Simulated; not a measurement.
# LiC: how pressure changes the gap

LiC, orthorhombic, space group Immm (No. 71); a = 3.652 Å, b = 4.831 Å and c = 5.434 Å. The cell was relaxed at a row of set volumes; bands by the unnamed code with PBEsol.

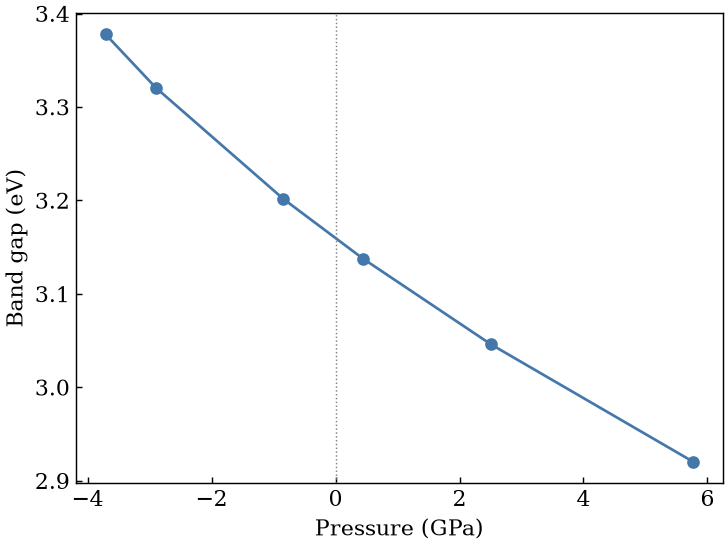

Near zero pressure the gap narrows by about 50 meV/GPa. At 5.8 GPa it has come to 2.92 eV. Negative pressure stands for a crystal that is stretched. The gap itself is probably too small, as PBEsol gaps mostly are.

Unless a measurement is named, the values are calculated.

Measured cost of this study's runs, whether or not they are used above (unnamed code, PBEsol, LiC, 4 atoms, cutoff 420 eV), all on 4 threads of Arm Neoverse V2, shared host:

| run | k-mesh | dense mesh | runs | wall time |
| --- | --- | --- | --- | --- |
| SCF | 6×6×6 | – | 1 | 0.48 s |
| relaxation of atoms | 8×8×8 | – | 1 | 3.6 s |
| cell relaxation | 8×8×8 | – | 6 | 4.5 to 6.9 s each |
| SCF, dense-mesh levels and bands, from a saved state | 8×8×8 | 12×12×12 | 6 | 2.1 to 2.5 s each |
| SCF and states at listed k-points, from a saved state | 8×8×8 | – | 18 | 0.93 to 2.2 s each |
